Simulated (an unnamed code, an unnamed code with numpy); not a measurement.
# TlCl: band edges, effective masses and transport, part 2 of 2

How do electrons and holes move in TlCl? Find the band edges, their curvature and the transport coefficients against doping.

unnamed code; DFT LDA, scalar-relativistic, plane waves, norm-conserving pseudopotentials.

So far, gap on the ground-state mesh (eV): step 2 (a first look on a coarse mesh) 1.87; step 3 (relaxation) 1.57; step 5 (tight relaxation) 1.57. The relaxed cell has a = 3.693 Å (conventional setting).

The database entry behind the starting cell differs from later determinations by our own check (0.1 to 0.3 % short, probably kX units), so it need not match the best structure at ambient conditions.

## 7. Effective masses

The curvature is taken from levels at small steps around each extremum, in 13 directions and at two step lengths.

Input file input.yaml:

```yaml
crystal:
  lattice:
    - [3.6928334506, 0.0, 0.0]
    - [0.0, 3.6928334506, 0.0]
    - [0.0, 0.0, 3.6928334506]
  atoms:
    - { symbol: Tl, position: [0.0, 0.0, 0.0] }
    - { symbol: Cl, position: [0.5, 0.5, 0.5] }
kpoints:
  mp_grid: { grid: [8, 8, 8] }
hamiltonian:
  xc: lda
  pseudopotentials: { kind: nc }
scf:
  occupations: { method: gaussian, width: 0.01 }
  n_extra_bands: 8
output:
  eigenvalues: true
  eigenstates:
    kpoints:
      - [0.0, 0.0, -0.5]
      - [0.004701862, 0.0, -0.5]
      - [0.0, 0.004701862, -0.5]
      - [0.0, 0.0, -0.495298138]
      - [0.003324718, 0.003324718, -0.5]
      - [0.003324718, -0.003324718, -0.5]
      - [0.003324718, 0.0, -0.496675282]
      - [0.003324718, 0.0, -0.503324718]
      [... 151 more points cut here ...]
checkpoint:
  read: start.run
  write: ck
  compress: false
  write_wavefunctions: false
  write_every: 100000
```

The run is started by

```bash
dft run input.yaml --threads 4 --pin off --max-ram 9216MiB --backend cpu --events-out ev --progress --plain --runs-dir out
```

What it wrote:

```text
[...]
Crystal: 2 atoms, lattice volume = 50.359 Å³
Basis set: ecut = 843.552974 eV, 2801 PW (Γ)
Bands: 18, of which v1, the nominal top of the filled ones, is band 10 counted from 1 (9 counted from 0)
Symmetry: 48 space group operations
[...]
k-points: 35 of 512
[...]
SCF iter   2: F=-2099.124397 eV  HF=-2099.124397 eV  |F-HF|=8.19e-12  |Δ(HF+E_count)|=   2.27e-7  Δρ=2.15e-7  dr2=1.07e-11  ethr=1.00e-12  ⟨swp⟩=7.3  Hψ=2808  notcnv=0
SCF 1 converged in 2 iterations: F = -2099.124397 eV  dr2 = 1.07e-11
[...]
SCF converged after 2 iterations
Free energy (F): -2099.124397 eV
[...]
Internal energy: -2099.124397 eV  (E = F + TS)
E sigma→0 (E₀):  -2099.124397 eV
Fermi energy:    7.545383 eV
[...]
--- Band table (eV; the first three rows and the last of 35) ---
  k-point 0: bands = [... 6 lower, 1.7526, 4.6858, 4.6858, 4.6858, 14.0429, 14.0429, 14.8327, 14.8327, ... 4 higher]
  k-point 1: bands = [... 6 lower, 1.5208, 4.7645, 4.7645, 4.8778, 12.9312, 14.1281, 14.5624, 14.5624, ... 4 higher]
  k-point 2: bands = [... 6 lower, 1.0264, 4.9622, 4.9622, 5.3869, 11.0704, 13.9351, 13.9351, 14.3661, ... 4 higher]
  k-point 34: bands = [... 6 lower, 4.1672, 4.1672, 4.1672, 4.5493, 8.6110, 8.6110, 8.6110, 19.9970, ... 4 higher]
```

Run time: 17 s. Hardware: 4 threads of AMD EPYC (Zen 3), shared host; peak memory 0.45 GiB; 50 s of CPU time.

This step gave:

```
gap                             : 1.573 eV
least direct gap at the extrema : 1.573 eV
```

Principal masses from central differences at 0.008 and 0.03 1/Å; none where several bands meet, where no mass tensor could be fitted or where the gap at the point is too small for a parabola. Band extrema:

```tsv
band	point	k1	k2	k3	valleys in the zone	degeneracy	E - E_VBM (eV)	direct gap there (eV)	m1 (m_e)	m2 (m_e)	m3 (m_e)	DOS mass of one valley (m_e)	conductivity mass (m_e)	non-parabolicity (1/eV)
conduction	X	0	0	-0.5	3	1	1.573	1.573	0.123	0.248	0.248	0.197	0.186	-
conduction	R	-0.5	-0.5	-0.5	1	3	1.852	4.062	-	-	-	-	-	-
valence	X	0	0	-0.5	3	1	0	1.573	0.168	0.496	0.496	0.346	0.3	-
```

Cartesian directions of the cell. Directional masses, by row:

```tsv
band	point	branch from the edge	offset from the edge (eV)	m along 100 (m_e)	m along 010 (m_e)	m along 001 (m_e)	m along 110 (m_e)	m along 101 (m_e)	m along 011 (m_e)	m along 111 (m_e)
conduction	X	1	0	0.248	0.248	0.123	0.248	0.165	0.165	0.186
conduction	R	1	0	0.373	0.373	0.373	0.752	0.752	0.752	0.562
conduction	R	2	0	0.373	0.373	0.373	0.373	0.373	0.373	0.562
conduction	R	3	0	0.188	0.188	0.188	0.15	0.15	0.15	0.141
valence	X	1	0	0.496	0.496	0.168	0.496	0.251	0.251	0.3
```

The band alignment (eV, zero at the valence-band maximum):

```tsv
	energy (eV)
conduction X	1.57
conduction R	1.85
conduction R	1.85
conduction R	1.85
valence X	0.00
```

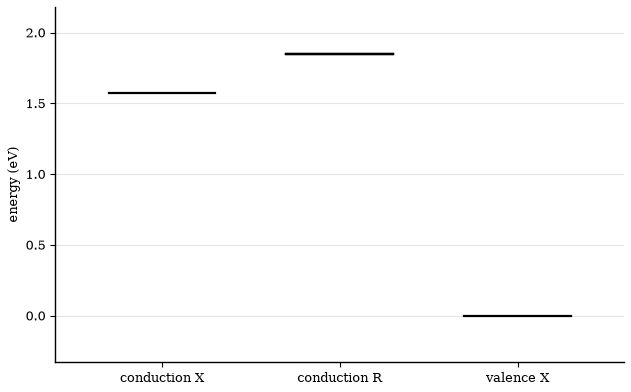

Band alignment.

The refined gap is 1.573 eV, within a few meV of the value on the ground-state mesh. Spin–orbit coupling is left out, and with these heavy atoms it can move the edges and change the masses.

## 8. Transport from the interpolated bands

The bands are interpolated by star functions and summed on a fine mesh. With rigid bands and one relaxation time τ, the Seebeck coefficient is free of τ and the conductivities scale with it.

This step: DFT LDA, scalar-relativistic, plane waves, norm-conserving pseudopotentials (unnamed code with numpy post-processing).

Numbers from this step:

```yaml
hole_density_of_states_mass_at_300_k: 0.762 m_e, all valleys
electron_density_of_states_mass_at_300_k: 0.417 m_e, all valleys; rough where light
gap_used: 1.573 eV
```

Rigid bands, constant relaxation time; rows that the mesh does not resolve are left out; x, y and z agree. Transport, by row, the first 40 of 46 rows:

```tsv
T (K)	doping (cm^-3, + holes)	mu - E_VBM (eV)	S x (uV/K)	sigma/tau x (1/(Ω m s))	kappa_e/tau x (W/(m K s))	S² sigma/tau x (W/(m K² s))	R_H, B along z (cm³/C)	Lorenz number (1e-8 V²/K²)	conductivity mass (m_e)	minority/majority carriers	mean S with tau ~ 1/DOS (uV/K)
300	-1.00e21	2.079	-28.3	8.69e19	6.20e14	6.96e10	-0.00637	2.38	0.324	2.00e-37	-11.9
300	-3.00e20	1.89	-43.5	3.26e19	2.49e14	6.19e10	-0.0204	2.54	0.259	9.90e-34	11.1
300	-1.00e20	1.746	-61	1.27e19	8.85e13	4.73e10	-0.059	2.32	0.221	7.70e-31	-29.1
300	-1.00e19	1.596	-192.2	1.41e18	8.23e12	5.21e10	-0.587	1.95	0.2	2.60e-27	-148.1
300	-3.00e18	1.556	-288.3	4.28e17	2.40e12	3.56e10	-1.96	1.87	0.197	4.00e-26	-242
300	-1.00e18	1.525	-380.8	1.43e17	7.91e11	2.08e10	-5.87	1.84	0.197	4.00e-25	-333.7
300	-1.00e17	1.464	-578.2	1.43e16	7.87e10	4.79e9	-58.7	1.83	0.196	4.20e-23	-530.8
300	1.00e17	0.1322	654.1	8.10e15	4.40e10	3.46e9	54.2	1.81	0.348	4.20e-23	600.9
300	1.00e18	0.0723	456.2	8.09e16	4.40e11	1.68e10	5.42	1.81	0.348	4.10e-25	403.1
300	3.00e18	0.0428	362.6	2.42e17	1.32e12	3.18e10	1.81	1.82	0.349	4.40e-26	310
300	1.00e19	0.0082	262.5	7.98e17	4.44e12	5.50e10	0.543	1.85	0.353	3.40e-27	211.4
300	1.00e20	-0.0907	100.3	7.21e18	4.57e13	7.25e10	0.0554	2.11	0.391	7.50e-30	60.6
300	3.00e20	-0.1853	53.5	1.87e19	1.28e14	5.36e10	0.0185	2.28	0.452	6.50e-32	20
300	1.00e21	-0.3544	29.4	4.51e19	3.32e14	3.89e10	0.00486	2.45	0.624	2.80e-35	-6
600	-1.00e21	2.071	-57.6	8.56e19	1.21e15	2.84e11	-0.00644	2.35	0.329	2.10e-19	-20.8
600	-3.00e20	1.869	-86.3	3.17e19	4.73e14	2.36e11	-0.0206	2.48	0.267	3.50e-17	-6.9
600	-1.00e20	1.727	-122.3	1.22e19	1.71e14	1.82e11	-0.06	2.34	0.232	1.60e-15	-57.9
600	-3.00e19	1.617	-197.3	3.89e18	4.92e13	1.51e11	-0.198	2.11	0.217	4.50e-14	-137.4
600	-1.00e19	1.545	-282.6	1.32e18	1.60e13	1.06e11	-0.594	2.01	0.213	5.50e-13	-222.8
600	-3.00e18	1.477	-383	4.00e17	4.75e12	5.87e10	-1.98	1.98	0.211	6.90e-12	-323
600	-1.00e18	1.418	-476.7	1.34e17	1.58e12	3.04e10	-5.93	1.97	0.211	6.40e-11	-416.6
600	-1.00e17	1.298	-674.6	1.34e16	1.58e11	6.10e9	-59.3	1.96	0.21	6.50e-9	-614.6
600	1.00e17	0.3236	750.1	7.10e15	7.68e10	3.99e9	55.7	1.8	0.397	6.50e-9	689.6
600	1.00e18	0.2043	551.8	7.09e16	7.68e11	2.16e10	5.57	1.81	0.397	6.50e-11	491.4
600	3.00e18	0.1469	457.6	2.12e17	2.31e12	4.45e10	1.86	1.81	0.398	7.10e-12	397.2
600	1.00e19	0.0824	355.2	7.04e17	7.70e12	8.88e10	0.558	1.82	0.4	6.10e-13	295.2
600	3.00e19	0.0195	264.3	2.08e18	2.31e13	1.45e11	0.186	1.86	0.407	6.00e-14	205
600	1.00e20	-0.0626	172.6	6.57e18	7.74e13	1.96e11	0.056	1.96	0.429	3.70e-15	114.7
600	3.00e20	-0.1671	105.8	1.74e19	2.29e14	1.95e11	0.0185	2.19	0.485	1.60e-16	47.5
600	1.00e21	-0.334	69.4	4.35e19	7.06e14	2.10e11	0.00475	2.71	0.648	1.90e-18	-3.8
900	-1.00e21	2.058	-83.4	8.43e19	1.74e15	5.86e11	-0.00647	2.29	0.334	3.30e-13	-27.1
900	-3.00e20	1.841	-126.4	3.04e19	6.58e14	4.85e11	-0.021	2.41	0.278	1.80e-11	-33.1
900	-1.00e20	1.691	-178.9	1.14e19	2.42e14	3.64e11	-0.0614	2.36	0.248	3.70e-10	-92.5
900	-3.00e19	1.565	-262.2	3.61e18	7.30e13	2.48e11	-0.203	2.25	0.234	6.30e-9	-181.4
900	-1.00e19	1.469	-350.4	1.22e18	2.42e13	1.50e11	-0.607	2.2	0.23	6.50e-8	-271.2
900	-3.00e18	1.371	-451.8	3.69e17	7.26e12	7.54e10	-2.02	2.18	0.229	7.60e-7	-373.2
900	-1.00e18	1.285	-545.8	1.23e17	2.42e12	3.67e10	-6.06	2.18	0.229	7.00e-6	-467.3
900	-1.00e17	1.106	-743.1	1.24e16	2.60e11	6.82e9	-60.5	2.34	0.228	7.00e-4	-665.2
900	1.00e17	0.5425	814	6.15e15	1.51e11	4.07e9	56.2	2.73	0.459	7.00e-4	735.3
900	1.00e18	0.3638	618.8	6.13e16	1.14e12	2.35e10	5.66	2.07	0.46	7.00e-6	544.6
```

Mean of the diagonal. The Seebeck coefficient by p-type doping:

```tsv
p-type doping (cm^-3)	300 K (μV/K)	600 K (μV/K)	900 K (μV/K)
1.0e17	654	750	814
1.0e18	456	552	619
3.0e18	363	458	524
1.0e19	262	355	422
3.0e19	-	264	329
1.0e20	100	173	234
3.0e20	53.5	106	161
1.0e21	29.4	69.4	117
```

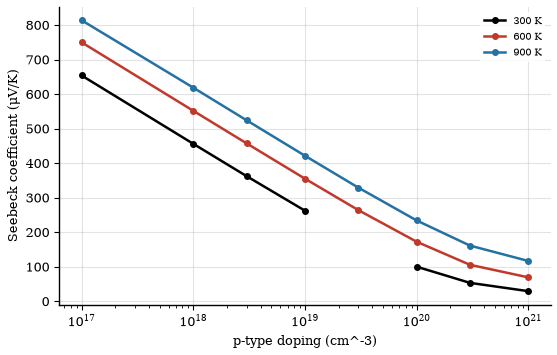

Seebeck coefficient against p-type doping.

The density of states has structure finer than the step of the table below, so its rows give means over 0.25 eV, whole bins alone (the curve runs from -1.5 to 3.06 eV). Peaks (eV: height): -0.580: 2.86.

The density of states by energy, zero at the valence-band maximum; means over each step:

```tsv
energy (eV)	density of states (states/eV/cell)
-1.25	0.824
-1.00	0.961
-0.75	1.58
-0.50	1.12
-0.25	0.192
0.00	0.0294
0.25	0
0.50	0
0.75	0
1.00	0
1.25	0
1.50	0.00306
1.75	0.0478
2.00	0.195
2.25	0.341
2.50	0.476
2.75	0.627
```

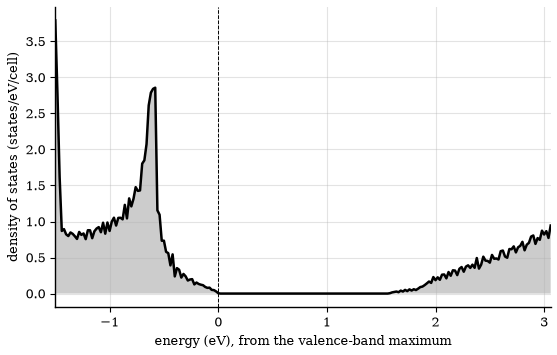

Density of states against energy.

Settings: bands on 14×14×14 points, 832 star functions (5 a point), sums on 88×88×88; no shift of the gap.

The thermal density-of-states mass of electrons, 0.42 mₑ, agrees with 0.41 mₑ from the curvature and the valley count.

## 9. What came out

```json
{"gap": "1.573 eV, direct", "valence-band maximum": "X", "conduction-band minimum": "X", "electron masses (mₑ)": "0.123, 0.248, 0.248", "electron valleys": "3", "hole masses (mₑ)": "0.168, 0.496, 0.496", "hole valleys": "3", "Seebeck coefficient at 300 K, n-type 1e19 cm⁻³ (x, y, z)": "-192, -192, -192 µV/K", "Seebeck coefficient at 300 K, p-type 1e19 cm⁻³ (x, y, z)": "262, 262, 262 µV/K"}
```

TlCl has a direct gap of 1.57 eV at this level, from X to X, with conductivity masses of 0.19 mₑ (from the curvature) for electrons and 0.3 mₑ for holes. The conduction valley is anisotropic: its heaviest mass is 2.0 times its lightest. At 1e20 cm⁻³ and 300 K the power factor over τ is larger for holes, by a factor of 1.5; equal relaxation times are assumed, which favours heavy bands. Between 1e17 and 1e18 cm⁻³ the Seebeck coefficient of holes falls by 198 µV/K, the (k/e) ln 10 = 198 µV/K a decade of a non-degenerate gas. The Lorenz number goes from 1.81 there (1.86 for one parabolic band at constant τ) to 2.45 at 1e21 cm⁻³, near the degenerate limit of 2.44, in 1e-8 V²/K². Semilocal functionals usually give gaps that are too small, and light masses that are too light along with them. Spin–orbit coupling is left out, which can shift and split bands of the heavier elements.

[Launcher and loader lines and one remark on files are left out of these logs.]

[Logs are printed without paths, hosts, clocks, repeated set-up lines and the standing remarks that a program may print on its own settings, such as how far it seeks lower states.]

[Hosts, paths, dates, database ids (printed as entryN), source tags and the programs' standing remarks are cut or masked in the printed files.]
